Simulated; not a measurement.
# LaSi3Rh: elastic constants, part 3 of 3

The task, for LaSi3Rh: relax the cell, relax to small forces and stress and compute the elastic constants.

DFT PBEsol, scalar-relativistic, plane waves, PAW. Earlier steps stand in the parts before.

### Step 5. Strained cells: the elastic tensor

Input file input.yaml:

```yaml
crystal:
  lattice:
    - [-2.1207072445, 2.1207072445, 4.8937859644]
    - [2.1207072445, -2.1207072445, 4.8937859644]
    - [2.1207072445, 2.1207072445, -4.8937859644]
  atoms:
    - { symbol: La, position: [1.0000249794, 1.0000249794, 0.0] }
    - { symbol: Si, position: [0.4119320169, 0.4119320169, 0.0] }
    - { symbol: Si, position: [0.2619796636, 0.7619796636, 0.5] }
    - { symbol: Si, position: [0.7619796636, 0.2619796636, 0.5] }
    - { symbol: Rh, position: [0.6540826665, 0.6540826665, 0.0] }
basis:
  ecutwfc: 420
kpoints:
  mp_grid: { grid: [12, 12, 12] }
hamiltonian:
  xc: pbesol
scf:
  occupations: { method: fermi_dirac, width: 0.15 }
output:
  forces: true
  stress: true
  eigenvalues: true
elastic:
  mode: relaxed_ion
  amplitude: 0.005
  stencil: two_point
```

On the command line:

```console
dft run input.yaml --threads 2 --pin off --max-ram 5120MiB --backend cpu --events-out ev --progress --plain --runs-dir out
```

The log of the run:

```text
Warning: RAYON_NUM_THREADS=2 ignored (pool sized by the plan → 2); use --threads N
band count auto-derived: 28 (N_el = 40.0; filled up to band 20; 25 by the electrons, moments and atoms)
Engine: dft, aarch64-unknown-linux-gnu
Pseudopotentials: kind: paw
Pseudopotential: La, paw, valence charge 11, recommended cutoff 420 eV (normal), La.paw
Pseudopotential: Si, paw, valence charge 4, recommended cutoff 420 eV (normal), Si.paw
Pseudopotential: Rh, paw, valence charge 17, recommended cutoff 420 eV (normal), Rh.paw
Functional definition: PBEsol
  exchange = pbesol_x
  correlation = pbesol_c
Crystal: 5 atoms, lattice volume = 88.037 Å³
Basis set: ecut = 420 eV, 1713 PW (Γ), exchange–correlation on 80×80×80 points (8 copies of the dense FFT grid, shifted against one another)
Bands: 28, of which v1, the nominal top of the filled ones, is band 20 counted from 1 (19 counted from 0)
Symmetry: 8 space group operations
Space group: I4mm (ITA 107), of the structure as read, at distance tolerance 4.4e-5 Å
k-points: 163 of 1728 (time reversal used)
Non-local potential: La, projectors of the file, l = 0: 3, l = 1: 2, l = 2: 2, l = 3: 3
Non-local potential: Si, projectors of the file, l = 0: 2, l = 1: 2, l = 2: 2
Non-local potential: Rh, projectors of the file, l = 0: 3, l = 1: 2, l = 2: 2, l = 3: 1
PAW form: soft (Blöchl's): semilocal exchange-correlation on the pseudo side does not see the compensation charge
PAW frozen core: La, regenerated for the run's functional, and the local potential with it (the file was generated under x = pbe(κ = 0.804, μ = 0.2195149727645171), c = pbe(β = 0.06672455060314922))
PAW frozen core: Si, regenerated for the run's functional, and the local potential with it (the file was generated under x = pbe(κ = 0.804, μ = 0.2195149727645171), c = pbe(β = 0.06672455060314922))
PAW frozen core: Rh, regenerated for the run's functional, and the local potential with it (the file was generated under x = pbe(κ = 0.804, μ = 0.2195149727645171), c = pbe(β = 0.06672455060314922))
PAW one-centre angular grid: La, 590 points (default); XC on 64 Gauss nodes
PAW one-centre angular grid: Si, 110 points (default); XC on 64 Gauss nodes
PAW one-centre angular grid: Rh, 590 points (default); XC on 64 Gauss nodes
Initial density: superposition of atomic densities (neutral atoms: chi_scale 0, normalization atom), corrected by the library's trained network
Initial wavefunctions: pseudopotential atomic-orbital guess
Functional: x = pbesol(κ = 0.804, μ = 0.12345679012345678), c = pbesol(β = 0.046)
SCF iter   1: F=—  HF=-14369.128741 eV  |F-HF|=—  |Δ(HF+E_count)|=         —  Δρ=6.02e-3  dr2=4.43e-2  ethr=1.77e-3  ⟨swp⟩=5.3  Hψ=19544  notcnv=0
preconditioner: auto → Kerker (q_TF=auto, 2.392 Å⁻¹)  [metal: Δε(μ)=0.004 eV  Ē_g=8.688 eV  σ=0.150 eV  W_gap=0.01  n_scr=14 (ndim 8)  ℏωp=21.7 eV  f_vac=0.000  D(μ)=1.74/eV (n_scr^D=10)]
SCF iter   2: F=—  HF=-14369.123272 eV  |F-HF|=—  |Δ(HF+E_count)|=   5.47e-3  Δρ=2.75e-3  dr2=1.07e-2  ethr=1.11e-4  ⟨swp⟩=2.5  Hψ=8561  notcnv=0
SCF iter   3: F=—  HF=-14369.122141 eV  |F-HF|=—  |Δ(HF+E_count)|=   1.13e-3  Δρ=1.51e-3  dr2=3.15e-3  ethr=2.67e-5  ⟨swp⟩=2.4  Hψ=6454  notcnv=0
SCF iter   4: F=—  HF=-14369.121622 eV  |F-HF|=—  |Δ(HF+E_count)|=   5.18e-4  Δρ=6.11e-4  dr2=6.37e-4  ethr=7.87e-6  ⟨swp⟩=2.1  Hψ=6304  notcnv=0
SCF iter   5: F=—  HF=-14369.121495 eV  |F-HF|=—  |Δ(HF+E_count)|=   1.27e-4  Δρ=1.29e-4  dr2=3.53e-5  ethr=1.59e-6  ⟨swp⟩=2.2  Hψ=6318  notcnv=0
SCF iter   6: F=—  HF=-14369.121493 eV  |F-HF|=—  |Δ(HF+E_count)|=   2.02e-6  Δρ=1.77e-5  dr2=5.31e-7  ethr=8.83e-8  ⟨swp⟩=2.0  Hψ=6725  notcnv=0
SCF iter   7: F=—  HF=-14369.121499 eV  |F-HF|=—  |Δ(HF+E_count)|=   5.83e-6  Δρ=3.83e-6  dr2=1.65e-8  ethr=1.33e-9  ⟨swp⟩=2.1  Hψ=7546  notcnv=0
SCF iter   8: F=—  HF=-14369.121499 eV  |F-HF|=—  |Δ(HF+E_count)|=   2.19e-9  Δρ=9.28e-7  dr2=7.01e-10  ethr=4.13e-11  ⟨swp⟩=2.2  Hψ=6858  notcnv=0
SCF iter   9: F=—  HF=-14369.121499 eV  |F-HF|=—  |Δ(HF+E_count)|=  6.91e-11  Δρ=1.81e-7  dr2=3.55e-11  ethr=1.75e-12  ⟨swp⟩=2.6  Hψ=6935  notcnv=0
SCF iter  10: F=—  HF=-14369.121499 eV  |F-HF|=—  |Δ(HF+E_count)|=    0.00e0  Δρ=7.77e-8  dr2=2.43e-12  ethr=8.87e-14 (applied; sched 1.00e-12)  ⟨swp⟩=2.8  Hψ=8309  notcnv=0
SCF iter  11: F=—  HF=-14369.121499 eV  |F-HF|=—  |Δ(HF+E_count)|=  1.82e-12  Δρ=3.86e-8  dr2=4.42e-13  ethr=6.07e-15 (applied; sched 1.00e-12)  ⟨swp⟩=2.1  Hψ=7802  notcnv=0
SCF iter  12: F=-14369.121499 eV  HF=-14369.121499 eV  |F-HF|=0.00e0  |Δ(HF+E_count)|=  5.46e-12  Δρ=1.01e-8  dr2=7.34e-14  ethr=1.00e-12  ⟨swp⟩=4.2  Hψ=15264  notcnv=0
SCF 1 converged in 12 iterations: F = -14369.121499 eV  dr2 = 7.34e-14
relax step   1: F+E_penalty+E_count = -14369.12149892 eV  Δ(F+E_penalty+E_count) = +0.000e0 eV  max|allowed force component| = 6.527e-4 eV/Å  Δτ_max = 0.0000 Å  (12 SCF iters, accepted)
[... from here on, the SCF cycles and remarks between the steps are left out ...]
relax step   2: F+E_penalty+E_count = -14369.12149894 eV  Δ(F+E_penalty+E_count) = -1.798e-8 eV  max|allowed force component| = 2.647e-4 eV/Å  Δτ_max = 0.0000 Å  (9 SCF iters, accepted)
relax step   3: F+E_penalty+E_count = -14369.12149894 eV  Δ(F+E_penalty+E_count) = -4.085e-9 eV  max|allowed force component| = 6.609e-5 eV/Å  Δτ_max = 0.0000 Å  (7 SCF iters, accepted)
relax step   4: F+E_penalty+E_count = -14369.12149894 eV  Δ(F+E_penalty+E_count) = -4.620e-10 eV  max|allowed force component| = 3.027e-7 eV/Å  Δτ_max = 0.0000 Å  (6 SCF iters, accepted)
relax step   1: F+E_penalty+E_count = -14369.11992976 eV  Δ(F+E_penalty+E_count) = +0.000e0 eV  max|allowed force component| = 4.212e-2 eV/Å  Δτ_max = 0.0000 Å  (12 SCF iters, accepted)
relax step   2: F+E_penalty+E_count = -14369.12005178 eV  Δ(F+E_penalty+E_count) = -1.220e-4 eV  max|allowed force component| = 3.187e-3 eV/Å  Δτ_max = 0.0033 Å  (10 SCF iters, accepted)
relax step   3: F+E_penalty+E_count = -14369.12005263 eV  Δ(F+E_penalty+E_count) = -8.563e-7 eV  max|allowed force component| = 1.047e-4 eV/Å  Δτ_max = 0.0003 Å  (8 SCF iters, accepted)
relax step   4: F+E_penalty+E_count = -14369.12005263 eV  Δ(F+E_penalty+E_count) = -8.276e-10 eV  max|allowed force component| = 2.273e-6 eV/Å  Δτ_max = 0.0000 Å  (6 SCF iters, accepted)
relax step   1: F+E_penalty+E_count = -14369.11997065 eV  Δ(F+E_penalty+E_count) = +0.000e0 eV  max|allowed force component| = 3.986e-2 eV/Å  Δτ_max = 0.0000 Å  (12 SCF iters, accepted)
relax step   2: F+E_penalty+E_count = -14369.12008153 eV  Δ(F+E_penalty+E_count) = -1.109e-4 eV  max|allowed force component| = 1.806e-3 eV/Å  Δτ_max = 0.0033 Å  (10 SCF iters, accepted)
relax step   3: F+E_penalty+E_count = -14369.12008178 eV  Δ(F+E_penalty+E_count) = -2.537e-7 eV  max|allowed force component| = 5.415e-5 eV/Å  Δτ_max = 0.0002 Å  (8 SCF iters, accepted)
relax step   4: F+E_penalty+E_count = -14369.12008178 eV  Δ(F+E_penalty+E_count) = -2.146e-10 eV  max|allowed force component| = 2.533e-5 eV/Å  Δτ_max = 0.0000 Å  (6 SCF iters, accepted)
relax step   1: F+E_penalty+E_count = -14369.11979603 eV  Δ(F+E_penalty+E_count) = +0.000e0 eV  max|allowed force component| = 5.233e-2 eV/Å  Δτ_max = 0.0000 Å  (12 SCF iters, accepted)
relax step   2: F+E_penalty+E_count = -14369.12000467 eV  Δ(F+E_penalty+E_count) = -2.086e-4 eV  max|allowed force component| = 1.795e-3 eV/Å  Δτ_max = 0.0051 Å  (10 SCF iters, accepted)
relax step   3: F+E_penalty+E_count = -14369.12000492 eV  Δ(F+E_penalty+E_count) = -2.433e-7 eV  max|allowed force component| = 9.421e-6 eV/Å  Δτ_max = 0.0002 Å  (7 SCF iters, accepted)
relax step   1: F+E_penalty+E_count = -14369.11983002 eV  Δ(F+E_penalty+E_count) = +0.000e0 eV  max|allowed force component| = 4.767e-2 eV/Å  Δτ_max = 0.0000 Å  (12 SCF iters, accepted)
relax step   2: F+E_penalty+E_count = -14369.12002016 eV  Δ(F+E_penalty+E_count) = -1.901e-4 eV  max|allowed force component| = 2.680e-3 eV/Å  Δτ_max = 0.0046 Å  (10 SCF iters, accepted)
relax step   3: F+E_penalty+E_count = -14369.12002072 eV  Δ(F+E_penalty+E_count) = -5.643e-7 eV  max|allowed force component| = 1.333e-5 eV/Å  Δτ_max = 0.0003 Å  (8 SCF iters, accepted)
relax step   1: F+E_penalty+E_count = -14369.12089432 eV  Δ(F+E_penalty+E_count) = +0.000e0 eV  max|allowed force component| = 4.806e-2 eV/Å  Δτ_max = 0.0000 Å  (11 SCF iters, accepted)
relax step   2: F+E_penalty+E_count = -14369.12098603 eV  Δ(F+E_penalty+E_count) = -9.171e-5 eV  max|allowed force component| = 5.368e-3 eV/Å  Δτ_max = 0.0030 Å  (9 SCF iters, accepted)
relax step   3: F+E_penalty+E_count = -14369.12098952 eV  Δ(F+E_penalty+E_count) = -3.496e-6 eV  max|allowed force component| = 2.579e-3 eV/Å  Δτ_max = 0.0006 Å  (8 SCF iters, accepted)
relax step   4: F+E_penalty+E_count = -14369.12099051 eV  Δ(F+E_penalty+E_count) = -9.869e-7 eV  max|allowed force component| = 7.747e-4 eV/Å  Δτ_max = 0.0005 Å  (8 SCF iters, accepted)
relax step   5: F+E_penalty+E_count = -14369.12099060 eV  Δ(F+E_penalty+E_count) = -9.189e-8 eV  max|allowed force component| = 5.298e-5 eV/Å  Δτ_max = 0.0001 Å  (7 SCF iters, accepted)
relax step   6: F+E_penalty+E_count = -14369.12099060 eV  Δ(F+E_penalty+E_count) = -7.240e-10 eV  max|allowed force component| = 3.011e-5 eV/Å  Δτ_max = 0.0000 Å  (7 SCF iters, accepted)
relax step   1: F+E_penalty+E_count = -14369.12089432 eV  Δ(F+E_penalty+E_count) = +0.000e0 eV  max|allowed force component| = 4.806e-2 eV/Å  Δτ_max = 0.0000 Å  (11 SCF iters, accepted)
relax step   2: F+E_penalty+E_count = -14369.12098935 eV  Δ(F+E_penalty+E_count) = -9.503e-5 eV  max|allowed force component| = 2.335e-3 eV/Å  Δτ_max = 0.0037 Å  (9 SCF iters, accepted)
relax step   3: F+E_penalty+E_count = -14369.12099055 eV  Δ(F+E_penalty+E_count) = -1.199e-6 eV  max|allowed force component| = 5.338e-4 eV/Å  Δτ_max = 0.0004 Å  (8 SCF iters, accepted)
relax step   4: F+E_penalty+E_count = -14369.12099060 eV  Δ(F+E_penalty+E_count) = -4.789e-8 eV  max|allowed force component| = 9.914e-5 eV/Å  Δτ_max = 0.0001 Å  (7 SCF iters, accepted)
relax step   5: F+E_penalty+E_count = -14369.12099060 eV  Δ(F+E_penalty+E_count) = -1.990e-9 eV  max|allowed force component| = 4.849e-6 eV/Å  Δτ_max = 0.0000 Å  (7 SCF iters, accepted)
relax step   1: F+E_penalty+E_count = -14369.12107161 eV  Δ(F+E_penalty+E_count) = +0.000e0 eV  max|allowed force component| = 3.577e-4 eV/Å  Δτ_max = 0.0000 Å  (10 SCF iters, accepted)
relax step   2: F+E_penalty+E_count = -14369.12107162 eV  Δ(F+E_penalty+E_count) = -6.668e-9 eV  max|allowed force component| = 8.370e-7 eV/Å  Δτ_max = 0.0000 Å  (7 SCF iters, accepted)
relax step   1: F+E_penalty+E_count = -14369.12107161 eV  Δ(F+E_penalty+E_count) = +0.000e0 eV  max|allowed force component| = 3.577e-4 eV/Å  Δτ_max = 0.0000 Å  (10 SCF iters, accepted)
relax step   2: F+E_penalty+E_count = -14369.12107162 eV  Δ(F+E_penalty+E_count) = -5.464e-9 eV  max|allowed force component| = 1.427e-4 eV/Å  Δτ_max = 0.0000 Å  (7 SCF iters, accepted)
relax step   3: F+E_penalty+E_count = -14369.12107162 eV  Δ(F+E_penalty+E_count) = -1.044e-9 eV  max|allowed force component| = 3.995e-5 eV/Å  Δτ_max = 0.0000 Å  (7 SCF iters, accepted)
iter 1 solved again at ethr=1.00e-12 eV; its pass at ethr=3.10e-3 eV (dr2=1.18e-11 eV) is discarded
SCF iter   1: F=—  HF=-14369.121067 eV  |F-HF|=—  |Δ(HF+E_count)|=         —  Δρ=1.60e-7  dr2=1.45e-11  ethr=1.00e-12  ⟨swp⟩=2.2  Hψ=39860  notcnv=0
SCF iter   2: F=—  HF=-14369.121072 eV  |F-HF|=—  |Δ(HF+E_count)|=   4.52e-6  Δρ=8.33e-8  dr2=5.53e-12  ethr=3.63e-14 (applied; sched 1.00e-12)  ⟨swp⟩=3.1  Hψ=16638  notcnv=0
SCF iter   3: F=—  HF=-14369.121072 eV  |F-HF|=—  |Δ(HF+E_count)|=  3.64e-12  Δρ=4.82e-8  dr2=1.25e-12  ethr=1.38e-14 (applied; sched 1.00e-12)  ⟨swp⟩=2.3  Hψ=11159  notcnv=0
SCF iter   4: F=—  HF=-14369.121072 eV  |F-HF|=—  |Δ(HF+E_count)|=  3.64e-12  Δρ=3.71e-8  dr2=7.52e-13  ethr=3.12e-15 (applied; sched 1.00e-12)  ⟨swp⟩=1.0  Hψ=7850  notcnv=0
SCF iter   5: F=—  HF=-14369.121072 eV  |F-HF|=—  |Δ(HF+E_count)|=  7.28e-12  Δρ=2.21e-8  dr2=2.73e-13  ethr=1.88e-15 (applied; sched 1.00e-12)  ⟨swp⟩=1.0  Hψ=7846  notcnv=0
SCF iter   6: F=—  HF=-14369.121072 eV  |F-HF|=—  |Δ(HF+E_count)|=  3.64e-12  Δρ=1.82e-8  dr2=1.91e-13  ethr=6.83e-16 (applied; sched 1.00e-12)  ⟨swp⟩=1.0  Hψ=7843  notcnv=0
SCF iter   7: F=—  HF=-14369.121072 eV  |F-HF|=—  |Δ(HF+E_count)|=    0.00e0  Δρ=1.57e-8  dr2=1.39e-13  ethr=4.77e-16 (applied; sched 1.00e-12)  ⟨swp⟩=1.0  Hψ=7840  notcnv=0
SCF iter   8: F=-14369.121072 eV  HF=-14369.121072 eV  |F-HF|=3.64e-12  |Δ(HF+E_count)|=  3.64e-12  Δρ=4.69e-9  dr2=1.24e-14  ethr=1.00e-12  ⟨swp⟩=2.1  Hψ=25060  notcnv=0
SCF 43 converged in 8 iterations: F = -14369.121072 eV  dr2 = 1.24e-14
SCF converged after 10 iterations
Free energy (F): -14369.121499 eV
Harris-Foulkes:  -14369.121499 eV  (|F-HF|=1.82e-12)
Internal energy: -14368.994800 eV  (E = F + TS)
E sigma→0 (E₀):  -14369.058149 eV
Entropy (-TS):   -0.126699 eV (-25.340 meV/atom)
Fermi energy:    13.181501 eV
--- Per-component energies (eV) ---
  E_band       = -174.012737
  E_kinetic    = 895.361144
  E_local      = -3043.347037  (includes V_loc(G=0)·N_el)
  E_nonlocal   = 529.456646
  E_hartree    = 1180.997043
  E_xc         = -528.578386
  E_vxc        = -573.033228  (∫ρ·V_xc dr)
  E_paw        = -10349.384015  (= ΣΔE_a)
  E_vpaw       = -344.445234  (= ΣTr[D̂ρ^β])
  E_aug_tail   = 0.000886  (compensation charges beyond the density's cutoff)
  E_ewald      = -3054.041472
  E_core_change = 0.540391  (= ΣΔE_core)
  E_smearing   = -0.126699  (= −TS)
  E_closure    = -0.000000  (closes the sum)
  Σ components = -14369.121499   (vs F -14369.121499, Δ=0.00e0)
--- Forces (eV/Å), atoms counted from 1 ---
  atom   1  La     0.00000000    -0.00000000    -0.00000006
  atom   2  Si    -0.00000000    -0.00000000     0.00000003
  atom   3  Si    -0.00000000     0.00000000    -0.00000014
  atom   4  Si     0.00000000     0.00000000    -0.00000014
  atom   5  Rh     0.00000000     0.00000000     0.00000030
  max |Σ_I F_I| component: 5.97e-10 eV/Å
--- Stress (GPa, compression-positive) ---
        0.000960      -0.000000      -0.000000
       -0.000000       0.000960      -0.000000
       -0.000000       0.000000      -0.000358
  P = ⅓ Tr σ = 0.0005 GPa (0.005 kbar)
--- Band table (eV; the first three rows and the last of 163) ---
  k-point 0: bands = ["-65.4735", "-33.4422", "-33.4422", "-33.4307", "-19.0114", "-3.0185", "-2.7335", "-2.7335", "1.5371", "6.7006", "6.8091", "8.1325", "8.1325", "9.5967", "9.8783", "10.1302", "10.5679", "11.4256", "11.4256", "13.4568", "13.4568", "14.4124", "14.6423", "15.3830", "15.5244", "15.5244", "15.8223", "15.9347"]
[... 3 lines left out ...]
--- Elastic constants: 4 strain directions × 2 members + reference (group order 8) ---
  dense FFT box of the reference and of every strained cell: 40×40×40
  strains applied: 11, 33, 23, 12; error gains: componentwise 1.00 (the most a stress slope's error grows in a printed constant), spectral 1.41 (1 for all six strains in a standard setting)
  reference relaxed by the batch: 4 steps; max|allowed force component| 6.53e-4 eV/Å at the deck's positions, 3.03e-7 at the last accepted step, 3.00e-7 by the solve of record
  largest displacement 5.6e-5 Å; the constants are those of the deck's cell at these positions:
  atoms:
    - { symbol: La, position: [1.0000283533635885, 1.0000283533635885, 2.9089325596988898e-34] }
    - { symbol: Si, position: [0.41192627630440903, 0.41192627630440903, -1.3154051135809127e-33] }
    - { symbol: Si, position: [0.2619807971917017, 0.7619807971917016, 0.5] }
    - { symbol: Si, position: [0.7619807971917016, 0.2619807971917017, 0.5] }
    - { symbol: Rh, position: [0.6540827659485996, 0.6540827659485996, 9.209254786558926e-34] }
  C = ∂σ_k/∂η_j (tension-positive GPa; Voigt order 11 22 33 23 13 12):
       208.277     75.821     88.578     -0.000      0.000     -0.000
        75.821    208.277     88.578      0.000      0.000     -0.000
        88.584     88.584    216.426     -0.000      0.000      0.000
         0.000      0.000      0.000     73.882      0.000     -0.000
         0.000     -0.000      0.000      0.000     73.882      0.000
         0.000      0.000      0.000      0.000      0.000     62.089
  reference stress σ⁰ (GPa):     -0.001     -0.001      0.000     -0.000      0.000      0.000
  C* (energy form; C + prestress term) asymmetry max|C*_kj − C*_jk| = 7.519e-3 GPa — a small one proves nothing (zero by symmetry where the batch's group is 432, −43m or m−3m); a large one is finite-difference/SCF noise where every solve meets its electron count
  moduli (Voigt/Reuss/Hill, GPa): K = 126.55/126.28/126.42   G = 67.30/66.79/67.05   E = 170.93   ν = 0.275
  mechanically stable: yes (min eigenvalue of sym C = 62.09 GPa)
  the stresses are not corrected for the forces that the relaxations left standing (`elastic.f_tol`)
  strain η (Voigt 11):  stress-route row diagonal C_11 = 208.28 GPa, energy-path curvature d²(F+E_count+ΔE)/dδ²/Ω₀ = 208.29 GPa
         δ    σ_11 (GPa)             F (eV)   n_scf  n_hpsi   n_pw
    -5.000e-3      -1.0549      -14369.1200526       6  109336   1727   relax 4 steps, max|allowed force component| 2.27e-6 eV/Å
     5.000e-3       1.0278      -14369.1200818       5  105971   1744   relax 4 steps, max|allowed force component| 2.53e-5 eV/Å
  strain η (Voigt 33):  stress-route row diagonal C_33 = 216.43 GPa, energy-path curvature d²(F+E_count+ΔE)/dδ²/Ω₀ = 216.42 GPa
         δ    σ_33 (GPa)             F (eV)   n_scf  n_hpsi   n_pw
    -5.000e-3      -1.0928      -14369.1200049       5   62441   1731   relax 3 steps, max|allowed force component| 9.42e-6 eV/Å
     5.000e-3       1.0715      -14369.1200207       6   62919   1746   relax 3 steps, max|allowed force component| 1.33e-5 eV/Å
  strain η (Voigt 23):  stress-route row diagonal C_44 = 73.88 GPa, energy-path curvature d²(F+E_count+ΔE)/dδ²/Ω₀ = 73.88 GPa
         δ    σ_23 (GPa)             F (eV)   n_scf  n_hpsi   n_pw
    -5.000e-3      -0.3694      -14369.1209906       7  199354   1736   relax 6 steps, max|allowed force component| 3.01e-5 eV/Å
     5.000e-3       0.3694      -14369.1209906       7  213070   1736   relax 5 steps, max|allowed force component| 4.85e-6 eV/Å
  strain η (Voigt 12):  stress-route row diagonal C_66 = 62.09 GPa, energy-path curvature d²(F+E_count+ΔE)/dδ²/Ω₀ = 62.08 GPa
         δ    σ_12 (GPa)             F (eV)   n_scf  n_hpsi   n_pw
    -5.000e-3      -0.3104      -14369.1210716       7  125027   1737   relax 2 steps, max|allowed force component| 8.37e-7 eV/Å
     5.000e-3       0.3104      -14369.1210716       8  127809   1737   relax 3 steps, max|allowed force component| 4.00e-5 eV/Å
```

Wall time 56 min (2 threads of Arm Neoverse N1, shared host); peak memory 1.3 GiB.

Derived from the tensor and the density, 6.150 g/cm³, with v_l = √((B+4G/3)/ρ), v_t = √(G/ρ), v_m = [(2/v_t³+1/v_l³)/3]^(−1/3) and Θ = (ħ/k_B)·v_m·(6π²n/V)^(1/3):

| quantity | value |
| --- | --- |
| bulk modulus B | 126.4 GPa |
| shear modulus G | 67.0 GPa |
| B/G | 1.89 |
| universal anisotropy index | 0.04 |
| sound speeds v_l, v_t | 5924, 3302 m/s |
| Debye temperature Θ | 421 K |

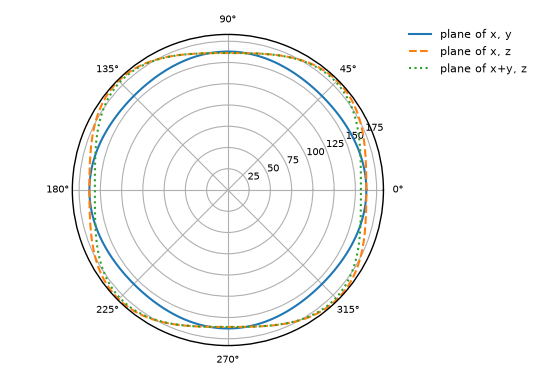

Young's modulus (GPa, as the radius) by direction in planes through the Cartesian axes; the angle runs from the first direction named to the second, and planes that repeat another are left out.

### Step 6. Outcome

What follows sums up all 3 parts. Changes of volume or cell count from the first structure of part 1.

| quantity | value |
| --- | --- |
| relaxed cell (conventional) | a = 4.241 Å, b = 4.241 Å, c = 9.788 Å, α = 90.00°, β = 90.00°, γ = 90.00° |
| space group (0.01 Å) | I4mm (No. 107) |
| volume | 17.61 Å³/atom |
| C11, C12, C44 (relaxed-ion) | 208, 76, 74 GPa |
| C33, C13, C66 (relaxed-ion) | 216, 89, 62 GPa |
| B, G, E (Hill) (relaxed-ion) | 126, 67, 171 GPa |
| Poisson ratio (relaxed-ion) | 0.27 |
| Debye temperature | 421 K |

**Reading.** The cell shrank by 2.1 % in volume on relaxing. Measured lattice constant a of LaSi3Rh: 4.2694 Å (300 K; powder; “Specific heat and \muSR study on the noncentrosymmetric superconductor LaRhSi3”, 2011, arxiv:1108.0193). This calculation gives 4.241 Å (-0.7 %). Against the measured lattice constant c of LaSi3Rh, 9.8357 Å (300 K; powder; “Specific heat and \muSR study on the noncentrosymmetric superconductor LaRhSi3”, 2011, arxiv:1108.0193), the calculated 9.788 Å is off by -0.5 %. That is the cell relaxed with PBEsol, without thermal expansion or zero-point motion. It is stable against strain: the least eigenvalue of C is 62 GPa. By Pugh's rule of thumb B/G = 1.89 (over 1.75) points to a ductile solid; Young's modulus ranges from about 157 to 182 GPa with direction. Measured Debye temperature of LaSi3Rh: 357 K (ceramic; “Specific heat and \muSR study on the noncentrosymmetric superconductor LaRhSi3”, 2011, arxiv:1108.0193). This calculation gives 421 K (+17.9 %). Spin-orbit coupling is left out for La.
